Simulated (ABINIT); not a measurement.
# Run report: Ir₂P, phonons q calculation (part 1 of 3)

Ir₂P (Fm-3m, 3 atoms in the cell), computed with Kohn-Sham DFT of a periodic cell, LDA, PseudoDojo NC SR LDA v0.4.1 standard, no spin polarisation (ABINIT 10.8.3).

The structure derives from an entry of the Crystallography Open Database.

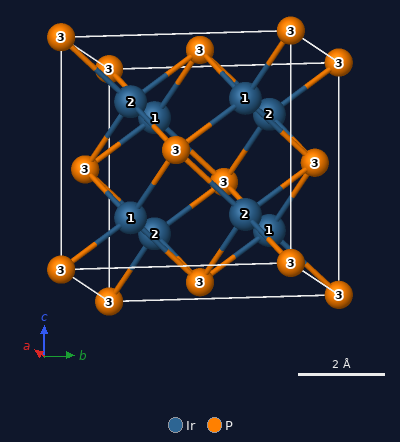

Fig. 1: The structure as given in the input (ball-and-stick view of the cell 4 times as large as that of the calculation, set on its symmetry axes, seen at an oblique angle; atoms are numbered from 1 in the order of the input). An atom can appear more than once, as a periodic image.

Key numbers

| quantity | value |
| --- | --- |
| outcome | converged |
| space group (tolerance 0.01 Å) | Fm-3m (225) |
| electrons treated | 39 |
| free energy | −6447.1110 eV |
| Fermi energy | 15.053 eV |
| pressure | −0.21 GPa |
| largest force (length of the vector) | under 0.001 eV/Å |
| hardware | 4 threads of Intel Xeon (Granite Rapids), 32 GiB of memory available, shared host |
| wall time | 16 min (CPU time 64 min) |
| peak memory | 1.1 GiB |

Further notes kept with the run: chneut/=0 not allowed with q/=0 => chneut reset to 0 locally; asr/=0 not allowed with q/=0 => asr reset to 0 locally. Points of doubt noted for this run: k mesh coarse for metal response. Spin–orbit coupling is left out, which matters for Ir. The k-point mesh is coarse for a cell of this size, so the results may not be converged.

The input
```
# Datasets
ndtset 3

# Pseudopotentials
pp_dirpath "./"
pseudos "Ir.upf, P.upf"

# Structure
acell 7.3549036521 7.3549036521 7.3549036521
rprim
     0.0000000000     0.7071067812     0.7071067812
     0.7071067812     0.0000000000     0.7071067812
     0.7071067812     0.7071067812     0.0000000000
ntypat 2
znucl 77 15
natom 3
typat 1 1 2
chkprim 0
chksymtnons 0
tolsym 1.0e-6
xred
            3/4            3/4            3/4
            1/4            1/4            1/4
            0.0            0.0            0.0

# Plane-wave basis
ecut 30.0
ecutsm 0.5

# k points
ngkpt 4 4 4
nshiftk 4
shiftk
     0.5000000000     0.5000000000     0.5000000000
     0.5000000000     0.0000000000     0.0000000000
     0.0000000000     0.5000000000     0.0000000000
     0.0000000000     0.0000000000     0.5000000000

# Exchange and correlation
ixc 7

# Bands and occupations
nband 28
occopt 3
tsmear 0.05 eV

# SCF cycle
nstep 80

# Output
prteig 0
prtebands 0
prtwf 0
prtden 0
prtpot 0

# Dataset 1: ground state
kptopt1 1
tolvrs1 1.0e-15
prtwf1 1
tolwfr1 1.0e-14
nbdbuf1 4
nline1 6

# Dataset 2: atomic displacements at q = 0.5 0.25 0.75
rfphon2 1
rfatpol2 1 3
rfdir2 1 1 1
getwfk2 1
kptopt2 3
nqpt2 1
qpt2 1/2 1/4 3/4
tolvrs2 1.0e-9

# Dataset 3: atomic displacements at q = 0.5 0.0 0.5
rfphon3 1
rfatpol3 1 3
rfdir3 1 1 1
getwfk3 1
kptopt3 3
nqpt3 1
qpt3 1/2 0.0 1/2
tolvrs3 1.0e-9
```

Command:
```bash
mpirun --bind-to none -np 4 abinit run.abi > log 2>&1
```

Log
```
.Version 10.8.3 of ABINIT
 DATASET    1 : space group Fm -3 m (#225); Bravais cF (face-center cubic)
================================================================================
 Values of the parameters that define the memory need for DATASET  1.
     intxc =       0    ionmov =       0      iscf =       7    lmnmax =       8
     lnmax =       8     mgfft =      40  mpssoang =       4    mqgrid =    3001
     natom =       3  nloc_mem =       1    nspden =       1   nspinor =       1
    nsppol =       1      nsym =      48    n1xccc =    2501    ntypat =       2
    occopt =       3   xclevel =       1
       mpw =        2220          nfft =       64000          nkpt =          10
================================================================================
================================================================================

 DATASET    2 : space group Fm -3 m (#225); Bravais cF (face-center cubic)
================================================================================
 Values of the parameters that define the memory need for DATASET  2 (RF).
     intxc =       0      iscf =       7    lmnmax =       8     lnmax =       8
     mgfft =      40  mpssoang =       4    mqgrid =    3001     natom =       3
  nloc_mem =       1    nspden =       1   nspinor =       1    nsppol =       1
      nsym =      48    n1xccc =    2501    ntypat =       2    occopt =       3
   xclevel =       1
      nfft =       64000          nkpt =         256
================================================================================
================================================================================

 DATASET    3 : space group Fm -3 m (#225); Bravais cF (face-center cubic)
================================================================================
 Values of the parameters that define the memory need for DATASET  3 (RF).
     intxc =       0      iscf =       7    lmnmax =       8     lnmax =       8
     mgfft =      40  mpssoang =       4    mqgrid =    3001     natom =       3
  nloc_mem =       1    nspden =       1   nspinor =       1    nsppol =       1
      nsym =      48    n1xccc =    2501    ntypat =       2    occopt =       3
   xclevel =       1
      nfft =       64000          nkpt =         256
================================================================================
================================================================================

--------------------------------------------------------------------------------
------------- Echo of variables that govern the present computation ------------
--------------------------------------------------------------------------------
 -outvars: echo values of preprocessed input variables --------
            acell      7.3549036521E+00  7.3549036521E+00  7.3549036521E+00 Bohr
              amu      1.92220000E+02  3.09737620E+01
          chkprim           0
      chksymtnons           0
             ecut      3.00000000E+01 Hartree
           ecutsm      5.00000000E-01 Hartree
           getwfk1          0
           getwfk2          1
           getwfk3          1
              ixc           7
           jdtset        1    2    3
                       outvar_i_n : Printing only first  50 k-points.
           kptopt1          1
           kptopt2          3
           kptopt3          3
         kptrlatt        4   -4    4     -4    4    4     -4   -4    4
          kptrlen      4.16056180E+01
            natom           3
            nband1         28
            nband2         28
            nband3         28
           nbdbuf1          4
           nbdbuf2          2
           nbdbuf3          2
           ndtset           3
            ngfft          40      40      40
             nkpt1         10
             nkpt2        256
             nkpt3        256
            nline1          6
            nline2          4
            nline3          4
             nqpt1          0
             nqpt2          1
             nqpt3          1
            nstep          80
             nsym          48
           ntypat           2
                       prtocc : prtvol=0, do not print more k-points.
                       prtocc : prtvol=0, do not print more k-points.
           occopt           3
        optdriver1          0
        optdriver2          1
        optdriver3          1
           prtden           0
        prtebands           0
           prteig           0
            prtwf1          1
            prtwf2          0
            prtwf3          0
              qpt1     0.00000000E+00  0.00000000E+00  0.00000000E+00
              qpt2     5.00000000E-01  2.50000000E-01  7.50000000E-01
              qpt3     5.00000000E-01  0.00000000E+00  5.00000000E-01
           rfphon1          0
           rfphon2          1
           rfphon3          1
            rprim      0.0000000000E+00  7.0710678120E-01  7.0710678120E-01
                       7.0710678120E-01  0.0000000000E+00  7.0710678120E-01
                       7.0710678120E-01  7.0710678120E-01  0.0000000000E+00
           shiftk      5.00000000E-01  5.00000000E-01  5.00000000E-01
          spgroup         225
           tolsym      1.00000000E-06
           tolvrs1     1.00000000E-15
           tolvrs2     1.00000000E-09
           tolvrs3     1.00000000E-09
           tolwfr1     1.00000000E-14
           tolwfr2     0.00000000E+00
           tolwfr3     0.00000000E+00
           tsmear      1.83746611E-03 Hartree
            typat      1  1  2
                       outvars : Printing only first  50 k-points.
           xangst      4.1281396623E+00  4.1281396623E+00  4.1281396623E+00
                       1.3760465541E+00  1.3760465541E+00  1.3760465541E+00
                       0.0000000000E+00  0.0000000000E+00  0.0000000000E+00
            xcart      7.8010533712E+00  7.8010533712E+00  7.8010533712E+00
                       2.6003511237E+00  2.6003511237E+00  2.6003511237E+00
                       0.0000000000E+00  0.0000000000E+00  0.0000000000E+00
             xred      7.5000000000E-01  7.5000000000E-01  7.5000000000E-01
                       2.5000000000E-01  2.5000000000E-01  2.5000000000E-01
                       0.0000000000E+00  0.0000000000E+00  0.0000000000E+00
            znucl       77.00000   15.00000

================================================================================

 chkinp: Checking input parameters for consistency, jdtset=   1.

 chkinp: Checking input parameters for consistency, jdtset=   2.

 chkinp: Checking input parameters for consistency, jdtset=   3.

================================================================================
== DATASET  1 ==================================================================

--- !DatasetInfo
iteration_state: {dtset: 1, }
dimensions: {natom: 3, nkpt: 10, mband: 28, nsppol: 1, nspinor: 1, nspden: 1, mpw: 2220, }
cutoff_energies: {ecut:  30.0, pawecutdg:  -1.0, }
electrons: {nelect:   3.90000000E+01, charge:   0.00000000E+00, occopt:   3.00000000E+00, tsmear:   1.83746611E-03, }
meta: {optdriver: 0, ionmov: 0, optcell: 0, iscf: 7, paral_kgb: 0, }
...

 Exchange-correlation functional for the present dataset will be:
  LDA: Perdew-Wang 92 LSD fit to Ceperley-Alder data - ixc=7
  J.P.Perdew and Y.Wang, PRB 45, 13244 (1992)

 Real(R)+Recip(G) space primitive vectors, cartesian coordinates (Bohr,Bohr^-1):
 R(1)=  0.0000000  5.2007022  5.2007022  G(1)= -0.0961409  0.0961409  0.0961409
 R(2)=  5.2007022  0.0000000  5.2007022  G(2)=  0.0961409 -0.0961409  0.0961409
 R(3)=  5.2007022  5.2007022  0.0000000  G(3)=  0.0961409  0.0961409 -0.0961409
 Unit cell volume ucvol=  2.8132995E+02 bohr^3
 Angles (23,13,12)=  6.00000000E+01  6.00000000E+01  6.00000000E+01 degrees

 getcut: wavevector=  0.0000  0.0000  0.0000  ngfft=  40  40  40
         ecut(hartree)=     30.000   => boxcut(ratio)=   2.20575

 getcut : COMMENT -
  Note that boxcut > 2.2 ; recall that boxcut=Gcut(box)/Gcut(sphere) = 2
  is sufficient for exact treatment of convolution.
  Such a large boxcut is a waste : you could raise ecut
  e.g. ecut=   36.490160 Hartrees makes boxcut=2

--- Pseudopotential description ------------------------------------------------
- pspini: atom type   1  psp file is ./Ir.upf
  77.00000  17.00000  180309                  znucl, zion, pspdat
12 -1012 3 -1 1296                            pspcod,pspxc,lmax,lloc,mmax
     nproj     2     2     2     2

- pspini: atom type   2  psp file is ./P.upf
  15.00000   5.00000  180309                  znucl, zion, pspdat
12 -1012 2 -1 1298                            pspcod,pspxc,lmax,lloc,mmax
     nproj     2     2     2     0

   2.42411146E+03                                ecore*ucvol(ha*bohr**3)
--------------------------------------------------------------------------------

================================================================================

--- !BeginCycle
iteration_state: {dtset: 1, }
solver: {iscf: 7, nstep: 80, nline: 6, wfoptalg: 0, }
tolerances: {tolwfr: 1.00E-14, tolvrs: 1.00E-15, }
...

     iter   Etot(hartree)      deltaE(h)  residm     vres2
 ETOT  1  -236.81983545312    -2.368E+02 1.127E-01 9.764E+00
 ETOT  2  -236.92568688122    -1.059E-01 1.752E-06 5.690E+00
 ETOT  3  -236.92678198130    -1.095E-03 1.812E-05 9.419E-01
 ETOT  4  -236.92695784250    -1.759E-04 2.557E-06 1.179E-02
 ETOT  5  -236.92695961479    -1.772E-06 4.489E-08 3.996E-04
 ETOT  6  -236.92695966292    -4.813E-08 1.899E-09 2.281E-06
 ETOT  7  -236.92695966322    -3.041E-10 9.873E-12 6.874E-08
 ETOT  8  -236.92695966323    -1.259E-11 1.427E-13 3.218E-10
 ETOT  9  -236.92695966323     3.979E-12 3.623E-15 3.592E-11
 ETOT 10  -236.92695966324    -6.224E-12 5.220E-15 2.838E-12
 ETOT 11  -236.92695966324    -3.894E-12 6.032E-15 1.341E-14
 ETOT 12  -236.92695966323     5.599E-12 5.974E-15 1.630E-17

 At SCF step   12  max residual=  5.97E-15 < tolwfr=  1.00E-14 AND vres2   =  1.63E-17 < tolvrs=  1.00E-15 =>converged.

 Cartesian components of stress tensor (hartree/bohr^3)
  sigma(1 1)=  7.02281802E-06  sigma(3 2)=  0.00000000E+00
  sigma(2 2)=  7.02281802E-06  sigma(3 1)=  0.00000000E+00
  sigma(3 3)=  7.02281802E-06  sigma(2 1)=  0.00000000E+00

--- !ResultsGS
iteration_state: {dtset: 1, }
comment   : Summary of ground state results
lattice_vectors:
- [  0.0000000,   5.2007022,   5.2007022, ]
- [  5.2007022,   0.0000000,   5.2007022, ]
- [  5.2007022,   5.2007022,   0.0000000, ]
lattice_lengths: [   7.35490,    7.35490,    7.35490, ]
lattice_angles: [ 60.000,  60.000,  60.000, ] # degrees, (23, 13, 12)
lattice_volume:   2.8132995E+02
convergence: {deltae:  5.599E-12, res2:  1.630E-17, residm:  5.974E-15, diffor: null, }
etotal    :  -2.36926960E+02
entropy   :   0.00000000E+00
fermie    :   5.53186778E-01
cartesian_stress_tensor: # hartree/bohr^3
- [  7.02281802E-06,   0.00000000E+00,   0.00000000E+00, ]
- [  0.00000000E+00,   7.02281802E-06,   0.00000000E+00, ]
- [  0.00000000E+00,   0.00000000E+00,   7.02281802E-06, ]
pressure_GPa:  -2.0662E-01
xred      :
- [  7.5000E-01,   7.5000E-01,   7.5000E-01, Ir]
- [  2.5000E-01,   2.5000E-01,   2.5000E-01, Ir]
- [  0.0000E+00,   0.0000E+00,   0.0000E+00,  P]
cartesian_forces: # hartree/bohr
- [  2.19098441E-31,  -5.05611786E-32,  -5.05611786E-32, ]
- [ -6.15161006E-31,  -7.58417679E-32,   5.30892375E-31, ]
- [  3.96062566E-31,   1.26402946E-31,  -4.80331197E-31, ]
force_length_stats: {min:   2.30471239E-31, max:   8.16101557E-31, mean:   5.60612520E-31, }
...

 Integrated electronic density in atomic spheres:
 ------------------------------------------------
 Atom  Sphere_radius  Integrated_density
    1        2.00000         13.52898363
    2        2.00000         13.52898363
    3        2.00000          2.97021885
================================================================================

 ----iterations are completed or convergence reached----
```
